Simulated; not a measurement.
# Dielectric function and optical constants of HgS (Metacinnabar)

What colour and refractive index does HgS (Metacinnabar) have at this level of theory?

Program: an electronic-structure code. Level of theory: DFT, PBE, plane-wave PAW, default files, scalar-relativistic, independent-particle optical response without local fields. Results are calculated unless marked as measured.

## Step 1: Starting point

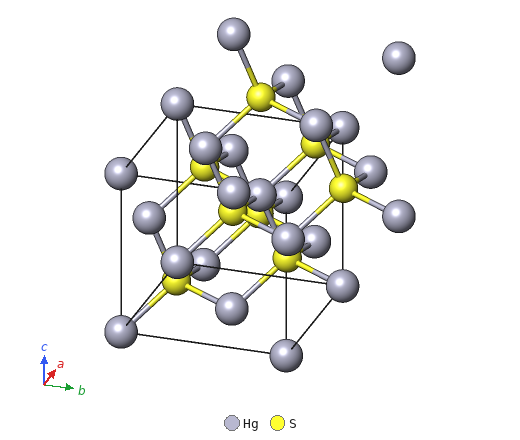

The starting structure, seen from a free direction (mercury light grey, sulfur yellow). 2×1×1 cells are drawn. This picture shows the conventional cell, with its axes. Bonds to atoms that aren't drawn are left out. Some periodic images of atoms are drawn too.

Coordinates:

```cif
data_structure
_symmetry_space_group_name_H-M 'F-43m'
_symmetry_Int_Tables_number 216
_cell_length_a 5.8517
_cell_length_b 5.8517
_cell_length_c 5.8517
_cell_angle_alpha 90.000
_cell_angle_beta 90.000
_cell_angle_gamma 90.000
_cell_volume 200.38
loop_
_atom_site_label
_atom_site_type_symbol
_atom_site_symmetry_multiplicity
_atom_site_Wyckoff_symbol
_atom_site_fract_x
_atom_site_fract_y
_atom_site_fract_z
_atom_site_occupancy
Hg1 Hg 4 a 0.00000 0.00000 0.00000 1
S1 S 4 c 0.25000 0.25000 0.25000 1
```

## Step 2: Ground state and bands

The self-consistent density comes first; it also tells whether there is a gap, which decides the occupations and the need for a Drude term.

This step: DFT, PBE, plane-wave PAW, default files, scalar-relativistic, ground state.

Input file input.yaml:

```yaml
crystal:
  lattice:
    - [0.0, 2.92585, 2.92585]
    - [2.92585, 0.0, 2.92585]
    - [2.92585, 2.92585, 0.0]
  atoms:
    - { symbol: Hg, position: [0.0, 0.0, 0.0] }
    - { symbol: S, position: [0.75, 0.75, 0.75] }
kpoints:
  mp_grid: { grid: [7, 7, 7] }
  band_path:
    path:
      - [[0.0, 0.0, 0.0], [0.5, 0.0, 0.5], [0.5, 0.25, 0.75], [0.375, 0.375, 0.75], [0.0, 0.0, 0.0], [0.5, 0.5, 0.5], [0.625, 0.25, 0.625], [0.5, 0.25, 0.75], [0.5, 0.5, 0.5], [0.375, 0.375, 0.75]]
      - [[0.625, 0.25, 0.625], [0.5, 0.0, 0.5]]
    npoints: 6
scf:
  occupations: { method: fermi_dirac, width: 0.05 }
  n_extra_bands: 6
hamiltonian:
  xc: pbe
  pseudopotentials: { kind: paw }
output:
  forces: true
  stress: true
  populations: true
  write_bands: true
  write_density: true
  write_potential: true
  elf: true
  volumetric_format: npy
```

The run is started by

```sh
$ dft run input.yaml --threads 4 --pin off --max-ram 8192MiB --backend cpu --events-out ev --progress --plain --runs-dir out
```

Numbers of over 12 decimals in the logs are rounded to 6 here.

What it wrote:

```text
scf.n_extra_bands = 6 over 13 filled bands (N_el = 26.0): the run solves 19 bands
Engine: dft, x86_64-unknown-linux-gnu
Pseudopotentials: kind: paw
Pseudopotential: Hg, paw, valence charge 20, recommended cutoff 420 eV (normal), Hg.paw
Pseudopotential: S, paw, valence charge 6, recommended cutoff 420 eV (normal), S.paw
Functional definition: PBE
  parameter kappa = 0.804
  parameter beta = 0.066725
  exchange = pbe_x(kappa = kappa, mu = beta*pi^2/3)
  correlation = pbe_c(beta = beta)
Crystal: 2 atoms, lattice volume = 50.094 Å³
Basis set: ecut = 420 eV, 941 PW (Γ), exchange–correlation on 60×60×60 points (8 copies of the dense FFT grid, shifted against one another)
Bands: 19, of which v1, the nominal top of the filled ones, is band 13 counted from 1 (12 counted from 0)
Symmetry: 24 space group operations
Space group: F-43m (ITA 216), of the structure as read, at distance tolerance 3.7e-5 Å
k-points: 20 of 343 (time reversal used)
Non-local potential: Hg, projectors of the file, l = 0: 3, l = 1: 2, l = 2: 2, l = 3: 1
Non-local potential: S, projectors of the file, l = 0: 2, l = 1: 2, l = 2: 2
PAW form: soft (Blöchl's): semilocal exchange-correlation on the pseudo side does not see the compensation charge
PAW one-centre angular grid: Hg, 590 points (default); XC on 64 Gauss nodes
PAW one-centre angular grid: S, 110 points (default); XC on 64 Gauss nodes
Initial density: superposition of atomic densities (neutral atoms: chi_scale 0, normalization atom), corrected by the library's trained network
Initial wavefunctions: pseudopotential atomic-orbital guess
Functional: x = pbe(κ = 0.804, μ = 0.219515), c = pbe(β = 0.066725)
SCF iter   1: F=—  HF=-14715.763110 eV  |F-HF|=—  |Δ(HF+E_count)|=         —  Δρ=9.77e-4  dr2=5.76e-4  ethr=1.77e-3  ⟨swp⟩=5.7  Hψ=1879  notcnv=0  defer=6
preconditioner: auto → none  [insulator: Δε(μ)=0.909 eV  Ē_g=13.202 eV  σ=0.050 eV  W_gap=0.71  n_scr=14 (ndim 8)  ℏωp=22.3 eV  f_vac=0.120  D(μ)=0.09/eV (n_scr^D=0)  ε∞_Penn≈3.8]
SCF iter   2: F=—  HF=-14715.763598 eV  |F-HF|=—  |Δ(HF+E_count)|=   4.88e-4  Δρ=4.95e-4  dr2=1.00e-4  ethr=2.21e-6  ⟨swp⟩=2.7  Hψ=865  notcnv=0  defer=13
SCF iter   3: F=—  HF=-14715.763610 eV  |F-HF|=—  |Δ(HF+E_count)|=   1.23e-5  Δρ=2.02e-4  dr2=1.06e-5  ethr=3.85e-7  ⟨swp⟩=2.0  Hψ=509  notcnv=0  defer=13
SCF iter   4: F=—  HF=-14715.763631 eV  |F-HF|=—  |Δ(HF+E_count)|=   2.13e-5  Δρ=5.43e-5  dr2=7.16e-7  ethr=4.07e-8  ⟨swp⟩=2.0  Hψ=521  notcnv=0  defer=13
iter 5 did not close the SCF: its close was put off for the readings that it lacked (scf_convergence_deferred on its scf_iter line)
SCF iter   5: F=-14715.763634 eV  HF=-14715.763634 eV  |F-HF|=5.81e-8  |Δ(HF+E_count)|=   2.82e-6  Δρ=7.05e-6  dr2=1.53e-8  ethr=2.75e-9  ⟨swp⟩=2.0  Hψ=533  notcnv=0  defer=13
SCF iter   6: F=-14715.763634 eV  HF=-14715.763634 eV  |F-HF|=3.13e-9  |Δ(HF+E_count)|=   6.34e-8  Δρ=2.12e-6  dr2=1.26e-9  ethr=5.89e-11  ⟨swp⟩=9.3  Hψ=2348  notcnv=0
SCF 1 converged in 6 iterations: F = -14715.763634 eV  dr2 = 1.26e-9
  greatest PAW one-centre occupation: 1.000 electrons in one spin orbital (limit 2), on the Hg atom at site 0 (counted from 0), in its partial waves of l = 0
NSCF: frozen V_eff on 62 k-points
SCF converged after 6 iterations
Free energy (F): -14715.763634 eV
Harris-Foulkes:  -14715.763634 eV  (|F-HF|=3.13e-9)
Internal energy: -14715.762864 eV  (E = F + TS)
E sigma→0 (E₀):  -14715.763249 eV
Entropy (-TS):   -0.000770 eV (-0.385 meV/atom)
Fermi energy:    8.379645 eV
--- Per-component energies (eV) ---
  E_band       = -493.063450
  E_kinetic    = 709.965100
  E_local      = -3428.517066  (includes V_loc(G=0)·N_el)
  E_nonlocal   = 101.515490
  E_hartree    = 1458.981199
  E_xc         = -317.125383
  E_vxc        = -349.229579  (∫ρ·V_xc dr)
  E_paw        = -10544.246039  (= ΣΔE_a)
  E_vpaw       = -444.759796  (= ΣTr[D̂ρ^β])
  E_aug_tail   = 0.000954  (compensation charges beyond the density's cutoff)
  E_ewald      = -2696.337119
  E_smearing   = -0.000770  (= −TS)
  E_closure    = 0.000000  (closes the sum)
  Σ components = -14715.763634   (vs F -14715.763634, Δ=0.00e0)
--- Forces (eV/Å), atoms counted from 1 ---
  atom   1  Hg    -0.00000000     0.00000000     0.00000000
  atom   2  S      0.00000000    -0.00000000    -0.00000000
  max |Σ_I F_I| component: 2.73e-16 eV/Å
--- Stress (GPa, compression-positive) ---
        4.264330      -0.000000      -0.000000
       -0.000000       4.264330       0.000000
       -0.000000       0.000000       4.264330
  P = ⅓ Tr σ = 4.2643 GPa (42.643 kbar)
--- Band table (eV; the first three rows and the last of 20) ---
  k-point 0: bands = [... 9 lower, 2.1458, 7.8899, 8.3340, 8.3340, 8.3340, 14.3339, 14.3339, 14.3339, ... 2 higher]
  k-point 1: bands = [... 9 lower, 2.1430, 6.6434, 8.1396, 8.1396, 9.2467, 13.8904, 14.5937, 14.5937, ... 2 higher]
  k-point 2: bands = [... 9 lower, 2.1605, 4.9610, 7.7246, 7.7246, 9.8326, 14.0856, 14.9874, 14.9874, ... 2 higher]
  k-point 19: bands = [... 9 lower, 2.7970, 3.2626, 5.4620, 6.2700, 11.9826, 13.4998, 15.2581, 16.5762, ... 2 higher]
--- Löwdin populations: 2 sites ---
  site symbol       q [e]
     0     Hg     18.8711
     1      S      6.9049
  spilling = 0.008613 (of n_electrons = 26.000000)
```

Wall time 0.92 s (4 threads of Intel Xeon Platinum 8488C (Sapphire Rapids), shared host); peak memory 0.39 GiB.

Reading the cycles: dr2 is the Hartree energy of the density residual (eV), the measure of convergence; HF is the Harris–Foulkes estimate of the energy, which meets the free energy F at convergence.

This step gave:

| Quantity | Value |
| --- | --- |
| free energy | -14715.7636 eV |
| Fermi energy | 8.380 eV |
| electrons | 26 |
| symmetry operations | 24 |
| pressure | 4.264 GPa |
| volume | 50.09 Å³ |
| gap on the path | 0 eV |

There are states at the Fermi level within the smearing, so the occupations stay smeared and the carriers get a Drude term. The cell is left with a pressure of 4.3 GPa, as it stands unrelaxed at this level.

The electronic bands at the labelled points (eV, zero at the Fermi level; # counts the bands kept):

```csv
point,#5,#6,#7,#8,#9,#10,#11,#12
Γ,-6.23,-0.49,-0.05,-0.05,-0.05,5.95,5.95,5.95
X,-5.80,-4.91,-2.38,-2.38,3.19,3.38,8.46,10.20
W,-5.46,-5.20,-2.87,-2.37,3.78,5.25,6.71,7.83
K,-5.59,-5.15,-2.92,-1.94,3.29,4.67,8.08,8.45
Γ,-6.23,-0.49,-0.05,-0.05,-0.05,5.95,5.95,5.95
L,-5.83,-5.56,-1.02,-1.02,1.56,6.70,6.70,6.88
U,-5.59,-5.15,-2.92,-1.94,3.29,4.67,8.08,8.45
W,-5.46,-5.20,-2.87,-2.37,3.78,5.25,6.71,7.83
L,-5.83,-5.56,-1.02,-1.02,1.56,6.70,6.70,6.88
K,-5.59,-5.15,-2.92,-1.94,3.29,4.67,8.08,8.45
jump to U,-5.59,-5.15,-2.92,-1.94,3.29,4.67,8.08,8.45
X,-5.80,-4.91,-2.38,-2.38,3.19,3.38,8.46,10.20
```

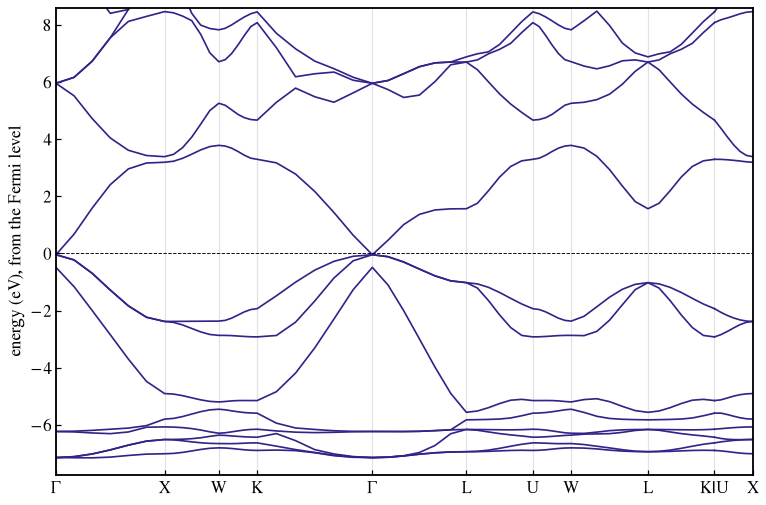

Electronic bands along the path.

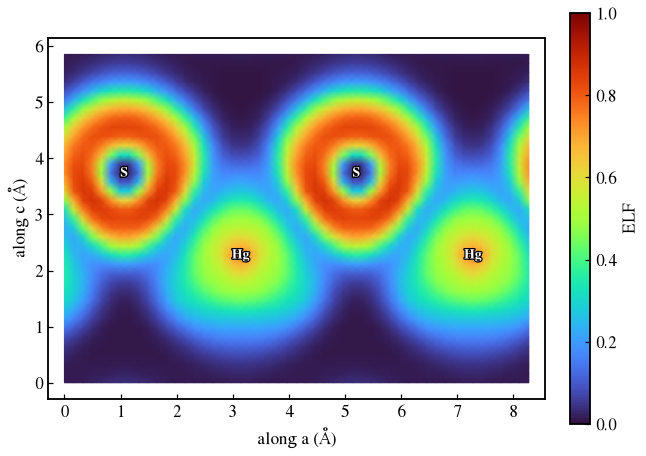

ELF in the ac plane of a cell with a along [110], b along [-110] and c along [001] of the cube at fractional y = 0.000, with atoms of Hg and S within 0.2 Å of it. It is the smooth field of the valence electrons, not physical close to the nuclei. The map starts off the cell's origin, so that atoms lie inside it.

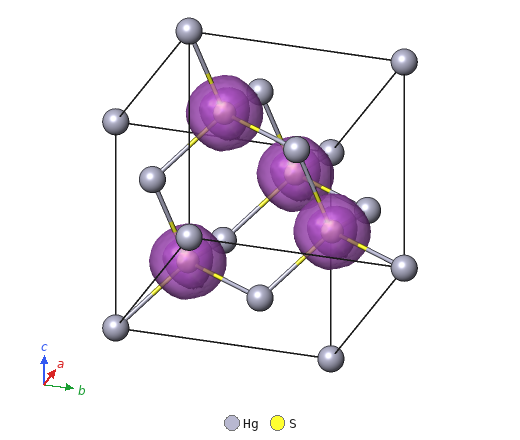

Surface of ELF = 0.79. Bonds to atoms that aren't drawn are left out.

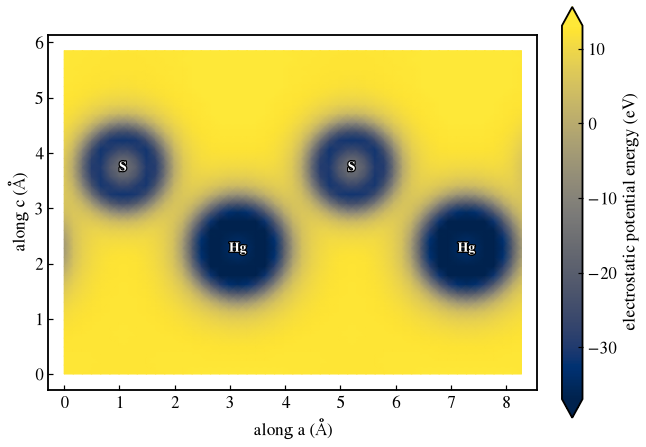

Electrostatic potential energy in the ac plane of a cell with a along [110], b along [-110] and c along [001] of the cube at fractional y = 0.000, with atoms of Hg and S within 0.2 Å of it. With pseudopotentials it is smooth inside the atoms' cores, unlike the true potential. The map starts off the cell's origin, so that atoms lie inside it.

[end of part 1 of 2]

[Logs are printed without paths, hosts, clocks, repeated set-up lines and the standing remarks that a program may print on its own settings, such as how far it seeks lower states.]

[Hosts, paths, dates, database ids (printed as entryN), source tags and the programs' standing remarks are cut or masked in the printed files.]
